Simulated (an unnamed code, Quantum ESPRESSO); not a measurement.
# Mode couplings of MnRh (Pm-3m) in a second program, part 2 of 4

Each step names its level of theory.

So far. Step 2 (Relaxation): The largest force is now zero by symmetry and the largest stress component 0.025 GPa. Step 3 (Ground state with pw.x): With these potentials, mesh and smearing the cell is at 0.48 GPa. The relaxed cell has a = 2.988 Å (conventional setting).

## Step 4: Second program, linear response: Methfessel–Paxton smearing of 0.2 eV

Level of this step: DFT PBEsol, scalar-relativistic, plane waves, GBRV ultrasoft pseudopotentials (Quantum ESPRESSO).

ph.x gives each mode's frequency and linewidth; λ of a mode follows from Gaussian double-delta sums over the k mesh, here at four widths.

Contents of ph.in:

```
phonons and couplings
&INPUTPH
  prefix          = 'x'
  outdir          = './tmp'
  tr2_ph          = 1.0d-15
  fildyn          = 'x.dyn'
  fildvscf        = 'dvscf'
  ldisp           = .true.
  nq1             = 2
  nq2             = 2
  nq3             = 2
  electron_phonon = 'simple'
  el_ph_ngauss    = 0
  el_ph_sigma     = 0.00734986
  el_ph_nsigma    = 4
  alpha_mix(1)    = 0.5
  amass(1)        = 54.938
  amass(2)        = 102.9055
/
```

Command:

```
$ OMP_NUM_THREADS=1 mpirun -n 4 ph.x -nk 4 -in ph.in > ph.x.log
```

What it wrote:

```text
[banner, memory and clock lines left out]
Program PHONON v.7.5

     ./tmp/x.save/

     IMPORTANT: XC functional enforced from input :
     Exchange-correlation= PBESOL
                           (   1   4  10   8   0   0   0)
     Any further DFT definition will be discarded
     Please, verify this is what you really want

     G-vector sticks info

     Check: negative core charge=   -0.000022

     negative rho (up, down):  2.560E-02 2.899E-02
     Reading collected, re-writing distributed wavefunctions in ./tmp/

     Dynamical matrices for ( 2, 2, 2)  uniform grid of q-points
     (   4 q-points):
       N         xq(1)         xq(2)         xq(3)
       1   0.000000000   0.000000000   0.000000000
       2   0.000000000   0.000000000  -0.500000000
       3   0.000000000  -0.500000000  -0.500000000
       4  -0.500000000  -0.500000000  -0.500000000

     Number and degeneracy of irreps per q-point
       N         xq(1)         xq(2)         xq(3)   N irreps
       1   0.000000000   0.000000000   0.000000000       2
        3   3
       2   0.000000000   0.000000000  -0.500000000       4
        1   2   1   2
       3   0.000000000  -0.500000000  -0.500000000       4
        1   1   2   2
       4  -0.500000000  -0.500000000  -0.500000000       2
        3   3

     Saving dvscf to file. Distribute only q points, not irreducible representations.

     Calculation of q =    0.0000000   0.0000000   0.0000000

     phonons and couplings

     bravais-lattice index     =            1
     lattice parameter (alat)  =       5.6463  a.u.
     unit-cell volume          =     180.0099 (a.u.)^3
     number of atoms/cell      =            2
     number of atomic types    =            2
     kinetic-energy cut-off    =      52.0000  Ry
     charge density cut-off    =     416.0000  Ry
     convergence threshold     =      1.0E-15
     beta                      =       0.5000
     number of iterations used =            4
     Exchange-correlation= PBESOL
                           (   1   4  10   8   0   0   0)

     celldm(1)=    5.64632  celldm(2)=    0.00000  celldm(3)=    0.00000
     celldm(4)=    0.00000  celldm(5)=    0.00000  celldm(6)=    0.00000

     crystal axes: (cart. coord. in units of alat)
               a(1) = (  1.0000  0.0000  0.0000 )
               a(2) = (  0.0000  1.0000  0.0000 )
               a(3) = (  0.0000  0.0000  1.0000 )

     reciprocal axes: (cart. coord. in units 2 pi/alat)
               b(1) = (  1.0000  0.0000  0.0000 )
               b(2) = (  0.0000  1.0000  0.0000 )
               b(3) = (  0.0000  0.0000  1.0000 )

     Atoms inside the unit cell:

     Cartesian axes

     site n.  atom      mass           positions (alat units)
        1  Mn     54.9380   tau(    1) = (    0.00000    0.00000    0.00000  )
        2  Rh    102.9055   tau(    2) = (    0.50000    0.50000    0.50000  )

     Computing dynamical matrix for
                    q = (   0.0000000   0.0000000   0.0000000 )

     49 Sym.Ops. (with q -> -q+G )

     G cutoff =  335.9421  (  25677 G-vectors)     FFT grid: ( 40, 40, 40)
     G cutoff =  167.9711  (   9045 G-vectors)  smooth grid: ( 25, 25, 25)

     number of k points=    70  Methfessel-Paxton smearing, width (Ry)=  0.0147

     PseudoPot. # 1 for Mn read from file:
     ./pseudo/Mn.upf
     Pseudo is Ultrasoft + core correction, Zval = 15.0
     Using radial grid of  859 points,  6 beta functions with:
                l(1) =   0
                l(2) =   0
                l(3) =   1
                l(4) =   1
                l(5) =   2
                l(6) =   2
     Q(r) pseudized with  8 coefficients,  rinner =    0.950   0.950   0.950
                                                       0.950   0.950

     PseudoPot. # 2 for Rh read from file:
     ./pseudo/Rh.upf
     Pseudo is Ultrasoft + core correction, Zval = 15.0
     Using radial grid of  969 points,  7 beta functions with:
                l(1) =   0
                l(2) =   0
                l(3) =   1
                l(4) =   1
                l(5) =   2
                l(6) =   2
                l(7) =   2
     Q(r) pseudized with  8 coefficients,  rinner =    1.200   1.200   1.200
                                                       1.200   1.200

     Mode symmetry, O_h (m-3m)  point group:

     Atomic displacements:
     There are    2 irreducible representations

     Representation     1      3 modes -  To be done

     Representation     2      3 modes -  To be done

     Alpha used in Ewald sum =   2.8000

     negative rho (up, down):  2.560E-02 2.899E-02

     Representation #   1 modes #   1   2   3

     Self-consistent Calculation

     Pert. #  1: Fermi energy shift (Ry) =     0.0000E+00     0.0000E+00
     Pert. #  2: Fermi energy shift (Ry) =     0.0000E+00     0.0000E+00
     Pert. #  3: Fermi energy shift (Ry) =     0.0000E+00     0.0000E+00

      thresh= 1.000E-02 alpha_mix =  0.500 |ddv_scf|^2 =  2.340E-06

     Pert. #  1: Fermi energy shift (Ry) =     0.0000E+00     0.0000E+00
     Pert. #  2: Fermi energy shift (Ry) =     0.0000E+00     0.0000E+00
     Pert. #  3: Fermi energy shift (Ry) =     0.0000E+00     0.0000E+00

      thresh= 1.530E-04 alpha_mix =  0.500 |ddv_scf|^2 =  1.709E-08

     Pert. #  1: Fermi energy shift (Ry) =     0.0000E+00     0.0000E+00
     Pert. #  2: Fermi energy shift (Ry) =     0.0000E+00     0.0000E+00
     Pert. #  3: Fermi energy shift (Ry) =     0.0000E+00     0.0000E+00

      thresh= 1.307E-05 alpha_mix =  0.500 |ddv_scf|^2 =  1.753E-09

     Pert. #  1: Fermi energy shift (Ry) =     0.0000E+00     0.0000E+00
     Pert. #  2: Fermi energy shift (Ry) =     0.0000E+00     0.0000E+00
     Pert. #  3: Fermi energy shift (Ry) =     0.0000E+00     0.0000E+00

      thresh= 4.187E-06 alpha_mix =  0.500 |ddv_scf|^2 =  3.826E-11

     Pert. #  1: Fermi energy shift (Ry) =     0.0000E+00     0.0000E+00
     Pert. #  2: Fermi energy shift (Ry) =     0.0000E+00     0.0000E+00
     Pert. #  3: Fermi energy shift (Ry) =     0.0000E+00     0.0000E+00

      thresh= 6.186E-07 alpha_mix =  0.500 |ddv_scf|^2 =  5.534E-13

     Pert. #  1: Fermi energy shift (Ry) =     0.0000E+00     0.0000E+00
[...]
thresh= 7.439E-08 alpha_mix =  0.500 |ddv_scf|^2 =  2.051E-14

[...]
thresh= 1.432E-08 alpha_mix =  0.500 |ddv_scf|^2 =  3.778E-15

[...]
thresh= 6.147E-09 alpha_mix =  0.500 |ddv_scf|^2 =  1.896E-16

     End of self-consistent calculation

     Convergence has been achieved

     Representation #   2 modes #   4   5   6

     Self-consistent Calculation

[...]
k(    6) = (  -0.5000000  -0.5000000  -0.2500000), wk =   0.0000000
        k(    7) = (   0.0000000   0.0000000   0.3750000), wk =   0.0117188
        k(    8) = (  -0.5000000  -0.5000000  -0.1250000), wk =   0.0000000
        k(    9) = (   0.0000000   0.0000000  -0.5000000), wk =   0.0058594
        k(   10) = (  -0.5000000  -0.5000000  -1.0000000), wk =   0.0000000
        k(   11) = (   0.0000000   0.1250000   0.1250000), wk =   0.0234375
        k(   12) = (  -0.5000000  -0.3750000  -0.3750000), wk =   0.0000000
        k(   13) = (   0.0000000   0.1250000   0.2500000), wk =   0.0468750
        k(   14) = (  -0.5000000  -0.3750000  -0.2500000), wk =   0.0000000
        k(   15) = (   0.0000000   0.1250000   0.3750000), wk =   0.0468750
        k(   16) = (  -0.5000000  -0.3750000  -0.1250000), wk =   0.0000000
[...]
k(   63) = (   0.3750000   0.3750000   0.3750000), wk =   0.0156250
        k(   64) = (  -0.1250000  -0.1250000  -0.1250000), wk =   0.0000000
        k(   65) = (   0.3750000   0.3750000  -0.5000000), wk =   0.0234375
        k(   66) = (  -0.1250000  -0.1250000  -1.0000000), wk =   0.0000000
        k(   67) = (   0.3750000  -0.5000000  -0.5000000), wk =   0.0117188
        k(   68) = (  -0.1250000  -1.0000000  -1.0000000), wk =   0.0000000
        k(   69) = (  -0.5000000  -0.5000000  -0.5000000), wk =   0.0019531
        k(   70) = (  -1.0000000  -1.0000000  -1.0000000), wk =   0.0000000

     Dense  grid:    25677 G-vectors     FFT dimensions: (  40,  40,  40)

     Smooth grid:     9045 G-vectors     FFT dimensions: (  25,  25,  25)

     Check: negative core charge=   -0.000022

     The potential is recalculated from file :
     ./tmp/_ph0/x.q_4/x.save/charge-density

     negative rho (up, down):  2.560E-02 2.899E-02
     Starting wfcs are   25 atomic wfcs

     Band Structure Calculation
     Davidson diagonalization with overlap

     ethr =  3.33E-11,  avg # of iterations = 11.0

     End of band structure calculation

     Number of k-points >= 100: set verbosity='high' to print the bands.

     the Fermi energy is    19.0168 ev

     Writing config to output data dir ./tmp/_ph0/x.q_4/x.save/ :
     XML data file

     phonons and couplings

     bravais-lattice index     =            1
     lattice parameter (alat)  =       5.6463  a.u.
     unit-cell volume          =     180.0099 (a.u.)^3
     number of atoms/cell      =            2
     number of atomic types    =            2
     kinetic-energy cut-off    =      52.0000  Ry
     charge density cut-off    =     416.0000  Ry
     convergence threshold     =      1.0E-15
     beta                      =       0.5000
     number of iterations used =            4
     Exchange-correlation= PBESOL
                           (   1   4  10   8   0   0   0)

     celldm(1)=    5.64632  celldm(2)=    0.00000  celldm(3)=    0.00000
     celldm(4)=    0.00000  celldm(5)=    0.00000  celldm(6)=    0.00000

     crystal axes: (cart. coord. in units of alat)
               a(1) = (  1.0000  0.0000  0.0000 )
               a(2) = (  0.0000  1.0000  0.0000 )
               a(3) = (  0.0000  0.0000  1.0000 )

     reciprocal axes: (cart. coord. in units 2 pi/alat)
               b(1) = (  1.0000  0.0000  0.0000 )
               b(2) = (  0.0000  1.0000  0.0000 )
               b(3) = (  0.0000  0.0000  1.0000 )

     Atoms inside the unit cell:

     Cartesian axes

     site n.  atom      mass           positions (alat units)
        1  Mn     54.9380   tau(    1) = (    0.00000    0.00000    0.00000  )
        2  Rh    102.9055   tau(    2) = (    0.50000    0.50000    0.50000  )

     Computing dynamical matrix for
                    q = (  -0.5000000  -0.5000000  -0.5000000 )

     49 Sym.Ops. (with q -> -q+G )

     G cutoff =  335.9421  (  25677 G-vectors)     FFT grid: ( 40, 40, 40)
     G cutoff =  167.9711  (   9045 G-vectors)  smooth grid: ( 25, 25, 25)

     number of k points=   140  Methfessel-Paxton smearing, width (Ry)=  0.0147

     PseudoPot. # 1 for Mn read from file:
     ./pseudo/Mn.upf
     Pseudo is Ultrasoft + core correction, Zval = 15.0
     Using radial grid of  859 points,  6 beta functions with:
[...]
l(6) =   2
     Q(r) pseudized with  8 coefficients,  rinner =    0.950   0.950   0.950
                                                       0.950   0.950

     PseudoPot. # 2 for Rh read from file:
     ./pseudo/Rh.upf
     Pseudo is Ultrasoft + core correction, Zval = 15.0
     Using radial grid of  969 points,  7 beta functions with:
                l(1) =   0
                l(2) =   0
                l(3) =   1
                l(4) =   1
                l(5) =   2
                l(6) =   2
                l(7) =   2
     Q(r) pseudized with  8 coefficients,  rinner =    1.200   1.200   1.200
                                                       1.200   1.200

     Mode symmetry, O_h (m-3m)  point group:

     Atomic displacements:
     There are    2 irreducible representations

     Representation     1      3 modes -  To be done

     Representation     2      3 modes -  To be done

     Alpha used in Ewald sum =   2.8000

     negative rho (up, down):  2.560E-02 2.899E-02

     Representation #   1 modes #   1   2   3

     Self-consistent Calculation

[...]
End of self-consistent calculation

     Convergence has been achieved

     Representation #   2 modes #   4   5   6

     Self-consistent Calculation

      thresh= 1.000E-02 alpha_mix =  0.500 |ddv_scf|^2 =  7.499E-06

      thresh= 2.738E-04 alpha_mix =  0.500 |ddv_scf|^2 =  9.368E-08

      thresh= 3.061E-05 alpha_mix =  0.500 |ddv_scf|^2 =  6.228E-09

      thresh= 7.892E-06 alpha_mix =  0.500 |ddv_scf|^2 =  1.168E-10

      thresh= 1.081E-06 alpha_mix =  0.500 |ddv_scf|^2 =  9.249E-13

      thresh= 9.617E-08 alpha_mix =  0.500 |ddv_scf|^2 =  7.155E-14

      thresh= 2.675E-08 alpha_mix =  0.500 |ddv_scf|^2 =  3.883E-15

      thresh= 6.231E-09 alpha_mix =  0.500 |ddv_scf|^2 =  2.581E-16

     End of self-consistent calculation

     Convergence has been achieved

     Number of q in the star =    1
     List of q in the star:
          1  -0.500000000  -0.500000000  -0.500000000

     Diagonalizing the dynamical matrix

     q = (   -0.500000000  -0.500000000  -0.500000000 )

 **************************************************************************
     freq (    1) =       5.747967 [THz] =     191.731528 [cm-1]
     freq (    2) =       5.747967 [THz] =     191.731528 [cm-1]
     freq (    3) =       5.747967 [THz] =     191.731528 [cm-1]
     freq (    4) =       6.849754 [THz] =     228.483209 [cm-1]
     freq (    5) =       6.849754 [THz] =     228.483209 [cm-1]
     freq (    6) =       6.849754 [THz] =     228.483209 [cm-1]
 **************************************************************************

     Mode symmetry, O_h (m-3m)  point group:

     freq (   1-   3) =        191.7  [cm-1]   --> T_2g G_25' G_5+
     freq (   4-   6) =        228.5  [cm-1]   --> T_1u G_15  G_4-

     Gaussian Broadening:   0.007 Ry, ngauss=   0
     DOS = 15.249818 states/spin/Ry/Unit Cell at Ef= 19.021149 eV
     double delta at Ef =**********
[...]
Gaussian Broadening:   0.015 Ry, ngauss=   0
     DOS = 12.016492 states/spin/Ry/Unit Cell at Ef= 19.018911 eV
     double delta at Ef =654.602591
[...]
Gaussian Broadening:   0.022 Ry, ngauss=   0
     DOS = 10.955119 states/spin/Ry/Unit Cell at Ef= 19.022405 eV
     double delta at Ef =475.440478
[...]
lambda(    5)=  0.0965   gamma=   47.37 GHz
     lambda(    6)=  0.0965   gamma=   47.37 GHz

     Gaussian Broadening:   0.029 Ry, ngauss=   0
     DOS = 10.595325 states/spin/Ry/Unit Cell at Ef= 19.027528 eV
     double delta at Ef =399.646418
     lambda(    1)=  0.0798   gamma=   26.69 GHz
     lambda(    2)=  0.0798   gamma=   26.69 GHz
     lambda(    3)=  0.0798   gamma=   26.69 GHz
     lambda(    4)=  0.0785   gamma=   37.26 GHz
     lambda(    5)=  0.0785   gamma=   37.26 GHz
     lambda(    6)=  0.0785   gamma=   37.26 GHz
```

This step gave:

* highest frequency, solved or plainly interpolated: 290.1 cm⁻¹
* omega log against width: 21.99, 22.4, 22.32, 22.13 meV, at widths 0.1 to 0.4 eV

As ph.x prints them, no sum rule imposed; at the zone centre the sum is no linewidth. Double-delta sums:

```csv
q1,q2,q3,star,mode,omega (meV),"lambda_q, sigma 0.1 eV","lambda_q, sigma 0.2 eV","lambda_q, sigma 0.3 eV","lambda_q, sigma 0.4 eV",half width at sigma 0.2 (meV)
0,0,0,1,1,-0.1798,0,0,0,0,4.14e-5
0,0,0,1,2,-0.1798,0,0,0,0,4.14e-5
0,0,0,1,3,-0.1798,0,0,0,0,4.14e-5
0,0,0,1,4,28.23,0.1767,0.1065,0.0633,0.0458,0.2353
0,0,0,1,5,28.23,0.1767,0.1065,0.0633,0.0458,0.2353
0,0,0,1,6,28.23,0.1767,0.1065,0.0633,0.0458,0.2353
0,0,0.5,3,1,18.18,0.2088,0.1327,0.1066,0.0934,0.1217
0,0,0.5,3,2,18.18,0.2088,0.1327,0.1066,0.0934,0.1217
0,0,0.5,3,3,21.57,0.2214,0.1457,0.1007,0.0767,0.188
0,0,0.5,3,4,24.1,0.1448,0.1053,0.0791,0.0638,0.1697
0,0,0.5,3,5,24.1,0.1448,0.1053,0.0791,0.0638,0.1697
0,0,0.5,3,6,35.97,0.0796,0.0515,0.0407,0.0379,0.185
0,0.5,0.5,3,1,16.73,0.1781,0.0849,0.0597,0.0547,0.06592
0,0.5,0.5,3,2,16.73,0.1781,0.0849,0.0597,0.0547,0.06592
0,0.5,0.5,3,3,20.62,0.0148,0.018,0.0393,0.052,0.02126
0,0.5,0.5,3,4,25.22,0.0128,0.0114,0.0118,0.0114,0.02006
0,0.5,0.5,3,5,34.05,0.0502,0.0379,0.0263,0.02,0.1218
0,0.5,0.5,3,6,34.05,0.0502,0.0379,0.0263,0.02,0.1218
0.5,0.5,0.5,1,1,23.77,0.2286,0.1399,0.1003,0.0798,0.2193
0.5,0.5,0.5,1,2,23.77,0.2286,0.1399,0.1003,0.0798,0.2193
0.5,0.5,0.5,1,3,23.77,0.2286,0.1399,0.1003,0.0798,0.2193
0.5,0.5,0.5,1,4,28.33,0.2108,0.1303,0.0965,0.0785,0.2902
0.5,0.5,0.5,1,5,28.33,0.2108,0.1303,0.0965,0.0785,0.2902
0.5,0.5,0.5,1,6,28.33,0.2108,0.1303,0.0965,0.0785,0.2902
```

Mean over the q mesh without its centre; few wavevectors enter, so none of the widths can be taken as converged. Table of coupling constant λ, lambda by Gaussian width:

```
Gaussian width (eV)  coupling constant λ, lambda
              0.100                        0.828
              0.200                        0.522
              0.300                        0.400
              0.400                        0.343
```

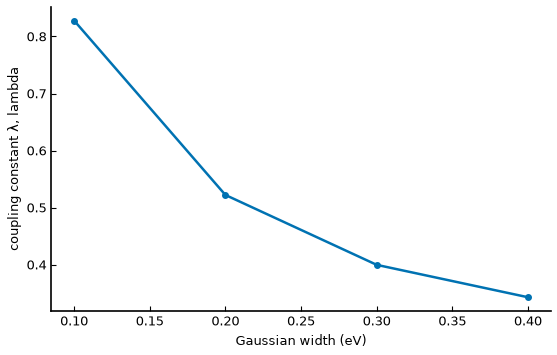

Coupling constant λ, lambda against Gaussian width.

λ runs from 0.828 at 0.1 eV to 0.343 at 0.4 eV.

(Continued in part 3 of 4.)

[Logs are printed without paths, hosts, clocks, repeated set-up lines and the standing remarks that a program may print on its own settings, such as how far it seeks lower states.]

[Hosts, paths, dates, database ids (printed as entryN), source tags and the programs' standing remarks are cut or masked in the printed files.]
